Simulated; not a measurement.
# The crystal structure of LuTe

LuTe (space group Fm3̄m, No. 225); a = 5.950 Å. This is the relaxed structure, by PBEsol.

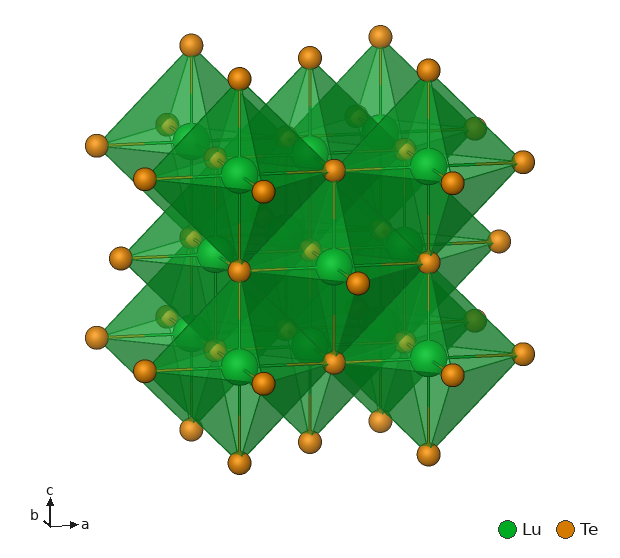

The Lu atoms sit inside the shaded polyhedra. Thin lines mark the conventional cell. Atoms beyond the cell are drawn where they complete the neighbours of those inside.

Each Lu has six Te neighbours, 2.97 Å away, at the corners of a regular octahedron. The LuTe₆ octahedra share edges and corners with one another. Each Te is bound to six Lu. Taken together, the bonds run through the whole crystal in three dimensions.

The conventional cell holds 4 formula units in 210.6 Å³, which makes a density of 9.54 g/cm³.

The run (cell relaxation, PBEsol, LuTe, 2 atoms, k-mesh 12×12×12, cutoff 420 eV) took 6.4 s on 4 threads of Arm Neoverse V2, shared host.
